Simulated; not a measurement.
**C: single-point calculation**

- system: C (C222₁, 4 atoms in the cell)
- method: DFT LDA, scalar-relativistic, plane waves, PAW, PAW set soft_1, no spin polarisation

The structure derives from an entry of the Crystallography Open Database. Figures and captions count atoms from 1; the log counts them from 0 in places.

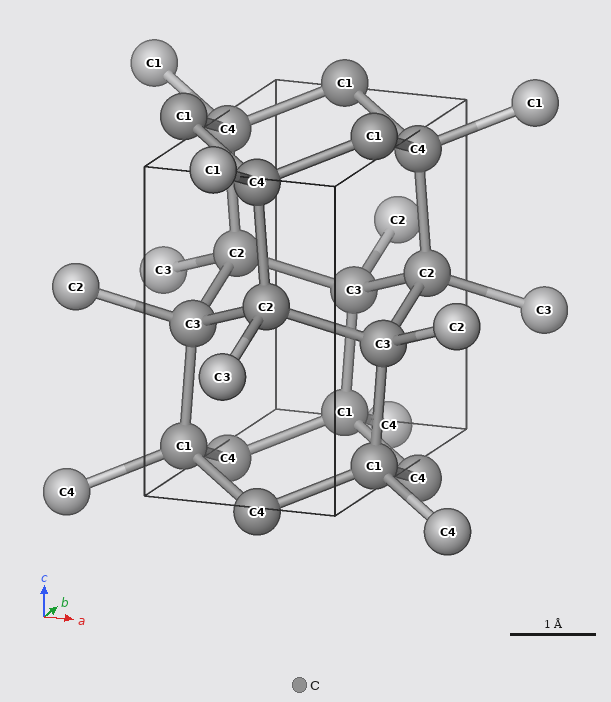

The structure as given in the input (ball-and-stick view of the cell 2 times as large as that of the calculation, set on its symmetry axes, seen slightly off an axis; neighbours outside the cell are drawn fainter; atoms are numbered from 1 in the order of the input). Near neighbours in the crystal (not all of them lie inside the picture): C has 4 C at 1.49 to 1.51 Å.

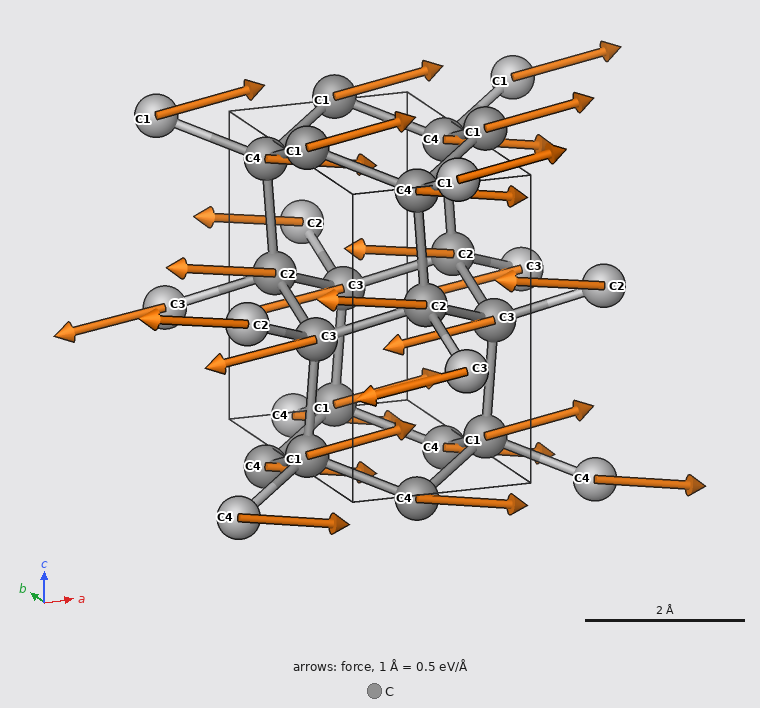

Forces on the atoms as orange arrows (ball-and-stick view of the cell 2 times as large as that of the calculation, set on its symmetry axes, seen slightly off an axis; neighbours outside the cell are drawn fainter; atoms are numbered from 1 in the order of the input). The largest act on all 4 C atoms (0.76 eV/Å). The geometry is not a stationary point of this energy.

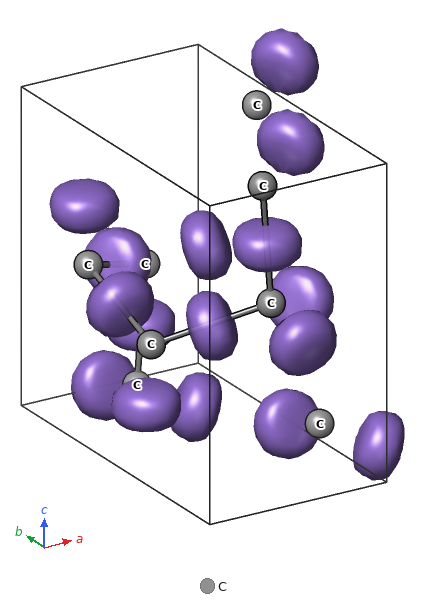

Isosurface of the electron localisation function at 0.8 (purple), seen at an oblique angle. Core shells and regions of very low density are left out. Sticks mark near contacts. The outline is the cell set on symmetry axes. Values along the shortest contacts: C–C (1.49 Å): the ELF peaks at about 0.95 between the atoms (localised, shared-pair bonding). In a PAW calculation such maps are meaningful between the atoms, not at the nuclei.

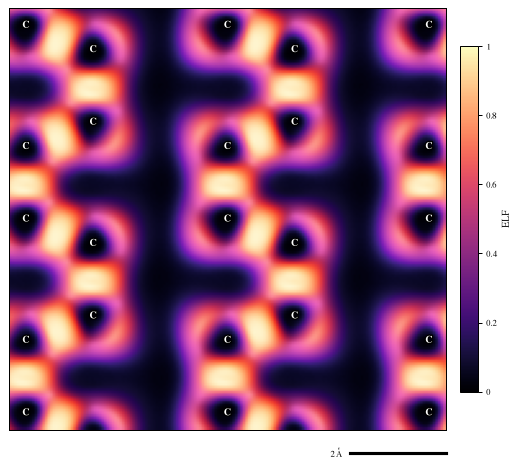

Electron localisation function on the (100) plane of the conventional cell.

The input that produced these results follows, with the program's output.

The input
```yaml
crystal:
  lattice:
    - [2.4210287597, 0.0, 0.0]
    - [-1.2105143798, 2.0966724092, 0.0]
    - [0.0, 0.0, 4.0325138034]
  atoms:
    - { symbol: C, position: [0.3091700516, 0.6666666667, 0.0628256308] }
    - { symbol: C, position: [0.6908299484, 0.3333333333, 0.5628256308] }
    - { symbol: C, position: [0.3574966151, 0.6666666667, 0.4371743692] }
    - { symbol: C, position: [0.6425033849, 0.3333333333, 0.9371743692] }
basis:
  ecutwfc: 520.0
kpoints:
  mp_grid: { grid: [12, 12, 6] }
hamiltonian:
  xc: lda
  pseudopotentials: { kind: paw, paw: { folder: soft_1 } }
scf:
  occupations: { method: gaussian, width: 0.05 }
output:
  forces: true
  stress: true
  eigenvalues: true
  write_density: true
  write_potential: true
  elf: true
  volumetric_format: npy
```

Launched with:
```bash
dft run input.yaml --threads 1 --pin off --max-ram 2048MiB --backend cpu --events-out ev --progress --plain --runs-dir out
```

Log
```
Warning: [file] the record states the generating functional pbe (its physics header spells it `PBE`), which answers neither for hamiltonian.xc's functional nor for the lda family's — results may be inconsistent (PPs are generated against a specific XC)
Engine: dft, aarch64-unknown-linux-gnu
Pseudopotentials: kind: paw
Pseudopotential: C, paw, valence charge 4, recommended cutoff 420 eV (normal), [file]
Functional definition: SPW92
  exchange = slater_x
  correlation = pw_c
Crystal: 4 atoms, lattice volume = 20.469 Å³
Basis set: ecut = 520 eV, 549 PW (Γ)
Bands: 12, of which v1, the nominal top of the filled ones, is band 8 counted from 1 (7 counted from 0)
Symmetry: 4 space group operations
Space group: C2221 (ITA 20), of the structure as read, at distance tolerance 2.7e-5 Å
k-points: 172 of 864 (time reversal used)
Non-local potential: C, projectors of the file, l = 0: 2, l = 1: 2, l = 2: 1
PAW form: soft (Blöchl's): semilocal exchange-correlation on the pseudo side does not see the compensation charge
PAW frozen core: C, regenerated for the run's functional, and the local potential with it (the file was generated under x = pbe(κ = 0.804, μ = 0.2195149727645171), c = pbe(β = 0.06672455060314922))
PAW one-centre angular grid: C, 110 points (default); XC on 64 Gauss nodes
Initial density: superposition of atomic densities (chi_scale 0.1, normalization cell)
Initial wavefunctions: pseudopotential atomic-orbital guess
Functional: x = slater, c = lda
SCF iter   1: F=—  HF=-973.365501 eV  |F-HF|=—  |Δ(HF+E_count)|=         —  Δρ=1.66e-1  dr2=3.96e0  ethr=3.10e-3  ⟨swp⟩=5.5  Hψ=11626  notcnv=0
preconditioner: auto → none  [insulator: Δε(μ)=4.357 eV  Ē_g=18.258 eV  σ=0.050 eV  W_gap=1.00  n_scr=2 (ndim 8)  ℏωp=32.8 eV  f_vac=0.000  D(μ)=0.00/eV (n_scr^D=0)  ε∞_Penn≈4.2]
SCF iter   2: F=—  HF=-971.795974 eV  |F-HF|=—  |Δ(HF+E_count)|=    1.57e0  Δρ=6.15e-2  dr2=4.89e-1  ethr=3.10e-3  ⟨swp⟩=2.4  Hψ=5544  notcnv=0
SCF iter   3: F=—  HF=-971.608326 eV  |F-HF|=—  |Δ(HF+E_count)|=   1.88e-1  Δρ=6.02e-3  dr2=2.12e-3  ethr=3.05e-3  ⟨swp⟩=2.5  Hψ=4081  notcnv=0
SCF iter   4: F=—  HF=-971.608593 eV  |F-HF|=—  |Δ(HF+E_count)|=   2.66e-4  Δρ=1.32e-4  dr2=8.09e-7  ethr=1.33e-5  ⟨swp⟩=2.0  Hψ=2947  notcnv=0
SCF iter   5: F=—  HF=-971.608597 eV  |F-HF|=—  |Δ(HF+E_count)|=   3.95e-6  Δρ=3.83e-5  dr2=6.22e-8  ethr=6.25e-10  ⟨swp⟩=11.1  Hψ=16758  notcnv=0
SCF iter   6: F=-971.608597 eV  HF=-971.608597 eV  |F-HF|=2.37e-10  |Δ(HF+E_count)|=   9.22e-9  Δρ=3.26e-6  dr2=6.63e-10  ethr=3.89e-10  ⟨swp⟩=6.0  Hψ=10706  notcnv=0
SCF 1 converged in 6 iterations: F = -971.608597 eV  dr2 = 6.63e-10
  greatest PAW one-centre occupation: 0.658 electrons in one spin orbital (limit 2), on the C atom at site 0 (counted from 0), in its partial waves of l = 0
SCF converged after 6 iterations
Free energy (F): -971.608597 eV
Harris-Foulkes:  -971.608597 eV  (|F-HF|=2.37e-10)
Internal energy: -971.608597 eV  (E = F + TS)
E sigma→0 (E₀):  -971.608597 eV
Fermi energy:    16.691143 eV
--- Per-component energies (eV) ---
  E_band       = 87.552282
  E_kinetic    = 373.584484
  E_local      = -209.652947  (includes V_loc(G=0)·N_el)
  E_nonlocal   = 97.881019
  E_hartree    = 50.348724
  E_xc         = -193.066541
  E_vxc        = -239.281450  (∫ρ·V_xc dr)
  E_paw        = -371.361799  (= ΣΔE_a)
  E_vpaw       = -35.676190  (= ΣTr[D̂ρ^β])
  E_aug_tail   = -0.000000  (compensation charges beyond the density's cutoff)
  E_ewald      = -719.592866
  E_core_change = 0.251330  (= ΣΔE_core)
  E_smearing   = -0.000000  (= −TS)
  E_closure    = 0.000000  (closes the sum)
  Σ components = -971.608597   (vs F -971.608597, Δ=0.00e0)
--- Forces (eV/Å), atoms counted from 1 ---
  atom   1  C      0.75098826     0.01963845     0.11859463
  atom   2  C     -0.75098826    -0.01963845     0.11859463
  atom   3  C     -0.75098826     0.01963845    -0.11859463
  atom   4  C      0.75098826    -0.01963845    -0.11859463
  max |Σ_I F_I| component: 1.39e-16 eV/Å
--- Stress (GPa, compression-positive) ---
       39.793930       0.000000      -0.000000
        0.000000      41.095470      -0.000000
       -0.000000      -0.000000      40.738380
  P = ⅓ Tr σ = 40.5426 GPa (405.426 kbar)
--- Band table (eV; the first three rows and the last of 172) ---
  k-point 0: bands = ["-7.7542", "-1.5244", "0.4363", "11.9867", "12.0130", "14.8477", "15.2403", "15.3254", "20.5118", "20.5364", "20.8764", "25.0754"]
  k-point 1: bands = ["-7.5536", "-2.8971", "2.1488", "12.1461", "12.1638", "13.5484", "14.9072", "14.9756", "20.8872", "20.8984", "21.6432", "24.9543"]
  k-point 2: bands = ["-6.9535", "-4.5894", "4.8416", "10.8313", "12.6091", "12.6280", "14.1480", "14.1847", "21.7768", "21.7949", "22.8687", "24.0858"]
  k-point 171: bands = ["-1.2125", "-1.2125", "4.1182", "4.1182", "6.4427", "6.4427", "10.3280", "10.3280", "23.0019", "23.0019", "25.7198", "25.7198"]
```

Key numbers

- outcome: converged
- space group (tolerance 0.01 Å): C222₁ (20)
- electrons treated: 16
- free energy: −971.6086 eV
- Fermi energy: 16.691 eV
- gap on the k-point mesh: 2.73 eV
- pressure: 40.54 GPa
- largest force (length of the vector): 0.761 eV/Å
- hardware: 1 thread of Arm Neoverse V1, 24 GiB of memory available, shared host
- wall time: 8.8 s
- peak memory: 0.32 GiB

Notes

The program warns: the PAW datasets were made with another functional. The cell is under a pressure of 41 GPa at this level, so it is not at its equilibrium volume.
